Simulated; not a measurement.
## BeTe (F-43m): a many-body input that goes wrong, and its mend

What is wrong with this input for BeTe (F-43m)?

Program: an electronic-structure code. Level of theory: G0W0 on PBE, plane waves, PAW; PAW set soft_1. Results are calculated unless marked as measured.

## (1) Starting point

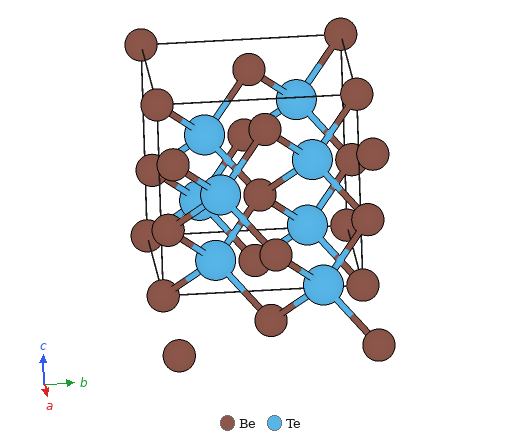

The cell as given, slightly off an axis (beryllium brown, tellurium blue). 2×1×1 cells are drawn. This picture shows the conventional cell, with its axes. Bonds to atoms that aren't drawn are left out. Some periodic images of atoms are drawn too.

The cell and positions are those that the Materials Project relaxed with its own functionals (PBE, PBE+U or r2SCAN), kept fixed. Spin-orbit coupling is left out unless a step names it.

## (2) First try

File input.yaml:

```yaml
crystal:
  lattice:
    - [0.0, 2.8314587876, 2.8314587876]
    - [2.8314587876, 0.0, 2.8314587876]
    - [2.8314587876, 2.8314587876, 0.0]
  atoms:
    - { symbol: Be, position: [0.0, 0.0, 0.0] }
    - { symbol: Te, position: [0.75, 0.75, 0.75] }
kpoints:
  mp_grid: { grid: [4, 4, 4] }
hamiltonian:
  xc: pbe
  pseudopotentials: { kind: paw, paw: { folder: soft_1 } }
scf:
  occupations: { method: fixed }
gw:
  n_empty_bands: 4
  ecut_chi: 40
  qp_bands: [v2, c2]
  qp_kpoints: band_edges
  screening: { model: contour_deformation }
```

The run is started by

```
$ dft run input.yaml --threads 3 --pin off --max-ram 92160MiB --backend cuda --events-out ev --progress --plain --runs-dir out --devices 1 --max-vram 13GiB
```

Numbers of over 12 decimals in the logs are rounded to 6 here.

Output:

```text
GPUs: using 1 of 1 available (devices: 1).
Engine: dft, x86_64-unknown-linux-gnu
Pseudopotentials: kind: paw
Pseudopotential: Be, paw, valence charge 2, recommended cutoff 420 eV (normal), soft_1/Be.paw
Pseudopotential: Te, paw, valence charge 16, recommended cutoff 420 eV (normal), soft_1/Te.paw
Functional definition: PBE
  parameter kappa = 0.804
  parameter beta = 0.066725
  exchange = pbe_x(kappa = kappa, mu = beta*pi^2/3)
  correlation = pbe_c(beta = beta)
device memory: the entry about to start is reckoned to put 0.8 GiB on a device that reports 37.5 GiB free (of which the cap on the GPU budget leaves the run 13.0 GiB)
GPU FFT provider: cuFFT
GPU libraries: cuBLAS 13.8.2, cuFFT 12.4.0, cuSOLVER 12.3.4
Crystal: 2 atoms, lattice volume = 45.401 Å³
Basis set: ecut = 420 eV, 893 PW (Γ)
Bands: 13, of which v1, the nominal top of the filled ones, is band 9 counted from 1 (8 counted from 0)
Symmetry: 24 space group operations
Space group: F-43m (ITA 216), of the structure as read, at distance tolerance 3.6e-5 Å
k-points: 8 of 64 (time reversal used)
Non-local potential: Be, projectors of the file, l = 0: 2, l = 1: 2, l = 2: 1
Non-local potential: Te, projectors of the file, l = 0: 2, l = 1: 2, l = 2: 2, l = 3: 1
PAW form: soft (Blöchl's): semilocal exchange-correlation on the pseudo side does not see the compensation charge
PAW one-centre angular grid: Be, 110 points (default); XC on 64 Gauss nodes
PAW one-centre angular grid: Te, 590 points (default); XC on 64 Gauss nodes
Initial density: superposition of atomic densities (chi_scale 0.1, normalization cell, long waves kept (reshape's long-wave potential 0.00 eV rms))
Initial wavefunctions: pseudopotential atomic-orbital guess
GPU buffer pool allocated for 19683 grid points (all kernels)
GPU transforms: local potential and band sums: pruned to the plane-wave sphere, on 25×27×27
Functional: x = pbe(κ = 0.804, μ = 0.219515), c = pbe(β = 0.066725)
SCF iter   1: F=—  HF=-7073.586277 eV  |F-HF|=—  |Δ(HF+E_count)|=         —  Δρ=3.08e-2  dr2=5.06e-1  ethr=3.10e-3  ⟨swp⟩=5.0  Hψ=571  notcnv=0  defer=13
preconditioner: auto → none  [insulator: Δε(μ)=2.007 eV  Ē_g=10.079 eV  n_scr=14 (ndim 8)  ℏωp=15.6 eV  f_vac=0.000  ε∞_Penn≈3.4]
SCF iter   2: F=—  HF=-7073.465469 eV  |F-HF|=—  |Δ(HF+E_count)|=   1.21e-1  Δρ=1.25e-2  dr2=6.09e-2  ethr=2.81e-3  ⟨swp⟩=2.0  Hψ=189  notcnv=0  defer=11
SCF iter   3: F=—  HF=-7073.463494 eV  |F-HF|=—  |Δ(HF+E_count)|=   1.97e-3  Δρ=2.85e-3  dr2=2.54e-3  ethr=3.38e-4  ⟨swp⟩=2.4  Hψ=156  notcnv=0  defer=13
SCF iter   4: F=—  HF=-7073.463723 eV  |F-HF|=—  |Δ(HF+E_count)|=   2.29e-4  Δρ=7.64e-4  dr2=1.98e-4  ethr=1.41e-5  ⟨swp⟩=4.0  Hψ=211  notcnv=0  defer=13
SCF iter   5: F=—  HF=-7073.463752 eV  |F-HF|=—  |Δ(HF+E_count)|=   2.88e-5  Δρ=1.22e-4  dr2=3.06e-6  ethr=1.10e-6  ⟨swp⟩=2.0  Hψ=155  notcnv=0  defer=13
SCF iter   6: F=-7073.463755 eV  HF=-7073.463755 eV  |F-HF|=5.93e-8  |Δ(HF+E_count)|=   3.28e-6  Δρ=1.02e-5  dr2=2.84e-8  ethr=5.56e-10  ⟨swp⟩=5.6  Hψ=552  notcnv=0
SCF 1 converged in 6 iterations: F = -7073.463755 eV  dr2 = 2.84e-8
[...]
device memory: the entry about to start is reckoned to put 1.3 GiB on a device that reports 37.2 GiB free (of which the cap on the GPU budget leaves the run 13.0 GiB)
NSCF: frozen V_eff on 8 k-points
[...]
device memory: the entry about to start is reckoned to put 0.8 GiB on a device that reports 37.2 GiB free (of which the cap on the GPU budget leaves the run 13.0 GiB)
NSCF: frozen V_eff on 8 k-points
G₀W₀ screening: q 1/8
[... further progress lines ...]
device memory: the entry about to start is reckoned to put 0.3 GiB on a device that reports 37.5 GiB free (of which the cap on the GPU budget leaves the run 13.0 GiB)
NSCF: frozen V_eff on 1 k-points
SCF converged after 6 iterations
Free energy (F): -7073.463755 eV
Harris-Foulkes:  -7073.463755 eV  (|F-HF|=5.93e-8)
Internal energy: -7073.463755 eV  (E = F + TS)
E sigma→0 (E₀):  -7073.463755 eV
Fermi energy:    7.196253 eV
--- Per-component energies (eV) ---
  E_band       = -270.628046
  E_kinetic    = 191.868793
  E_local      = -1752.769076  (includes V_loc(G=0)·N_el)
  E_nonlocal   = 71.685535
  E_hartree    = 871.660747
  E_xc         = -141.338882
  E_vxc        = -120.794513  (∫ρ·V_xc dr)
  E_paw        = -4733.729745  (= ΣΔE_a)
  E_vpaw       = -403.938770  (= ΣTr[D̂ρ^β])
  E_aug_tail   = 0.000087  (compensation charges beyond the density's cutoff)
  E_ewald      = -1580.841214
  E_smearing   = -0.000000  (= −TS)
  E_closure    = 0.000000  (closes the sum)
  Σ components = -7073.463755   (vs F -7073.463755, Δ=0.00e0)
--- Band table (eV; the first three rows and the last of 8) ---
  k-point 0: bands = [... 5 lower, -4.9926, 7.1963, 7.1963, 7.1963, 10.8246, 10.8246, 10.8246, 10.8991]
  k-point 1: bands = [... 5 lower, -4.4517, 3.9341, 6.5401, 6.5401, 10.4767, 11.6878, 11.6878, 14.1494]
  k-point 2: bands = [... 5 lower, -3.6887, 1.7617, 6.0913, 6.0913, 10.2315, 11.8055, 11.8055, 15.0259]
  k-point 7: bands = [... 5 lower, -3.1818, 2.6836, 3.5912, 4.0691, 12.4889, 12.7236, 12.7782, 13.3268]
--- G₀W₀: contour deformation, 5 samples at zero and on the imaginary axis and 2 off it, 64 q-points, 4 empty bands' worth ---
  eigenvalues of the whole cell's RPA ε∞ on this k-mesh (on a slab, of 1 + 4πα/V) = 9.0501, 9.0501, 9.0501; static W/v taken at q = 0 is 0.110496
  gw.qp_kpoints: band_edges: 5 of 8 stored k-points solved, in 1 pass; an edge of the gap read off the rows below is read off those points alone
    valence top: of the k-points left out ik 5 came nearest to being solved in a further pass, in band 9 (counted from 1, as in the quasiparticle table): it holds the edge there only if its correction is more favourable than any solved in that band by at least 1.176 eV; those differ by 0.472 eV
    conduction bottom: of the k-points left out ik 4 came nearest to being solved in a further pass, in band 10 (counted from 1, as in the quasiparticle table): it holds the edge there only if its correction is more favourable than any solved in that band by at least 0.969 eV; those differ by 0.457 eV
    ik  band        ε_KS         Σx   Σc(E_QP)       V_xc       Z   E_QP_lin       E_QP  E_QP is
     0     8      7.1963   -16.2488     2.5084   -14.3537  0.8145     7.8059     7.8096  root
     0     9      7.1963   -16.2488     2.5084   -14.3537  0.8145     7.8059     7.8096  root
     0    10     10.8246    -6.1253    -2.7950   -10.6867  0.8051    12.6372    12.5910  root
     0    11     10.8246    -6.1253    -2.7950   -10.6867  0.8051    12.6372    12.5910  root
     1     8      6.5401   -15.7945     2.5546   -13.7258  0.8052     7.0235     7.0260  root
     1     9      6.5401   -15.7945     2.5546   -13.7258  0.8052     7.0235     7.0260  root
     1    10     10.4767    -7.1216    -2.8128   -11.6755  0.8084    12.2617    12.2177  root
     1    11     11.6878    -6.2653    -2.9389   -11.0462  0.8018    13.5947    13.5297  root
     2     8      6.0913   -15.7645     2.6732   -13.4796  0.7982     6.4778     6.4796  root
     2     9      6.0913   -15.7645     2.6732   -13.4796  0.7982     6.4778     6.4796  root
     2    10     10.2315    -7.4080    -2.7949   -11.8666  0.8084    11.9330    11.8953  root
     2    11     11.8055    -5.8889    -2.8541   -10.5916  0.8087    13.7170    13.6541  root
     3     8      5.5587   -15.3500     2.7313   -12.9296  0.7919     5.8683     5.8695  root
     3     9      5.5587   -15.3500     2.7313   -12.9296  0.7919     5.8683     5.8695  root
     3    10      9.8274    -5.9519    -2.6235   -10.0871  0.8130    11.3664    11.3390  root
     3    11     11.5923    -6.0167    -2.8508   -10.6065  0.8122    13.3867    13.3314  root
     6     8      4.6131   -15.3826     3.0257   -12.4984  0.7747     4.7544     4.7547  root
     6     9      4.6131   -15.3826     3.0257   -12.4984  0.7747     4.7544     4.7547  root
     6    10      9.2132    -5.3922    -2.6051    -9.3065  0.8218    10.5408    10.5222  root
     6    11      9.8893    -6.2651    -2.5536   -10.2550  0.8159    11.3499    11.3256  root
```

Run time: 9.6 s. Hardware: 1 × NVIDIA H100 80GB HBM3 (shared by 6 runs) with 3 threads of AMD EPYC 7R13 (Zen 3), shared host; peak memory 0.99 GiB.

**What went wrong?**

The run ended normally, though the input holds a fault or crude settings.

The fault: four empty bands in G0W0. The sums over empty states are cut off almost at the gap, so screening and correlation are far from complete.

It printed a gap of 2.71 eV, which is an artefact of the settings.

## (3) A better input

G0W0 replaces the xc potential by the self-energy, built once from these orbitals. Only a window of levels is corrected, while the sums run over the empty bands that the input names. This step takes PAW set soft_1 files.

input.yaml, as its differences from that of step 2:

```diff
@@ -9,3 +9,3 @@
 kpoints:
-  mp_grid: { grid: [4, 4, 4] }
+  mp_grid: { grid: [6, 6, 6] }
 hamiltonian:
@@ -16,4 +16,4 @@
 gw:
-  n_empty_bands: 4
-  ecut_chi: 40
+  n_empty_bands: 135
+  ecut_chi: 120
   qp_bands: [v2, c2]
```

Output:

```text
GPUs: using 1 of 1 available (devices: 1).
[...]
GPU FFT provider: cuFFT
GPU libraries: cuBLAS 13.8.2, cuFFT 12.4.0, cuSOLVER 12.3.4
Crystal: 2 atoms, lattice volume = 45.401 Å³
Basis set: ecut = 420 eV, 893 PW (Γ)
Bands: 13, of which v1, the nominal top of the filled ones, is band 9 counted from 1 (8 counted from 0)
[... 1 set-up line as in the run before ...]
[...]
k-points: 16 of 216 (time reversal used)
[...]
GPU buffer pool allocated for 19683 grid points (all kernels)
[...]
SCF iter   1: F=—  HF=-7073.656853 eV  |F-HF|=—  |Δ(HF+E_count)|=         —  Δρ=3.03e-2  dr2=4.92e-1  ethr=3.10e-3  ⟨swp⟩=4.8  Hψ=1138  notcnv=0  defer=23
[...]
SCF iter   6: F=-7073.534513 eV  HF=-7073.534513 eV  |F-HF|=4.99e-8  |Δ(HF+E_count)|=   2.77e-6  Δρ=9.62e-6  dr2=2.67e-8  ethr=5.56e-10  ⟨swp⟩=5.4  Hψ=1085  notcnv=0
SCF 1 converged in 6 iterations: F = -7073.534513 eV  dr2 = 2.67e-8
[...]
0     8      7.1777   -16.0591     0.9930   -14.3535  0.7911     6.4607     6.4651  root
     0     9      7.1777   -16.0591     0.9930   -14.3535  0.7911     6.4607     6.4651  root
     0    10     10.8172    -6.2217    -4.1378   -10.6917  0.7825    11.1507    11.1494  root
     0    11     10.8172    -6.2217    -4.1378   -10.6917  0.7825    11.1507    11.1494  root
     1     8      6.8108   -15.7542     1.0817   -13.9504  0.7880     6.0839     6.0888  root
     1     9      6.8108   -15.7542     1.0817   -13.9504  0.7880     6.0839     6.0888  root
     1    10     10.6225    -7.0894    -4.1754   -11.5779  0.7866    10.9367    10.9356  root
     1    11     11.3488    -6.3976    -4.2947   -11.0336  0.7787    11.6916    11.6901  root
[...]
12     8      4.5989   -15.2930     1.9453   -12.5032  0.7645     3.7435     3.7545  root
    12     9      4.5989   -15.2930     1.9453   -12.5032  0.7645     3.7435     3.7545  root
    12    10      9.2029    -5.5033    -3.7262    -9.3204  0.8035     9.2938     9.2937  root
    12    11      9.8793    -6.3691    -3.7717   -10.2666  0.7948    10.0052    10.0050  root
[key lines of the parts left out:]
SCF converged after 6 iterations
Free energy (F): -7073.534513 eV
Fermi energy:    7.177692 eV
```

The job ended after 26 s (1 × NVIDIA H100 80GB HBM3 (shared by 6 runs) with 3 threads; peak memory 1.1 GiB; 30 s of CPU time).

This step gave:

- bands summed: 144
- RPA ε∞ on this mesh (eigenvalues): 7.335, 7.335, 7.335
- plane waves in the screening matrix: 137
- q-points in the mesh: 216
- G0W0 gap on the mesh: 2.829 eV
- k of the valence top: 0, 0, 0
- k of the conduction bottom: 0, -0.5, -0.5
- starting gap on the mesh: 2.025 eV
- Z at the valence top: 0.7911
- Z at the conduction bottom: 0.8035
- least direct G0W0 gap on the computed points: 4.684 eV

The gap on the mesh goes from 2.03 eV to 2.83 eV, a correction of +0.80 eV. Between the two edge states, bare exchange in place of the xc potential would open the gap by 5.52 eV, and correlation takes back 4.72 eV.

## (4) What came out

| Item | Value |
| --- | --- |
| first try | converged after 9.6 s |
| better run | G0W0 gap on the mesh 2.83 eV (6×6×6 mesh, 135 empty bands, screening to 120 eV, PAW set soft_1 files) |

**Reading.** The second run differs in: mesh, empty bands and screening cutoff (eV). Bands and cutoff are finite, so the gap is not at the basis limit. The miss can reach some tenths of an eV and take either sign; the mesh is an error of its own. The many-body steps are scalar-relativistic: spin-orbit coupling is not in them.

[Paths, hosts, dates, memory and timing lines, banners, echoed tables and standing remarks are left out of the program output.]

[Logs are printed without paths, hosts, clocks, repeated set-up lines and the standing remarks that a program may print on its own settings, such as how far it seeks lower states.]

[Runs of the session that timed out or met a known fault of the program may be left out.]

[Cells called generated may have been cut or substituted from an entry of the Crystallography Open Database or the Materials Project.]

[Hosts, paths, dates, database ids (printed as entryN), source tags and the programs' standing remarks are cut or masked in the printed files.]
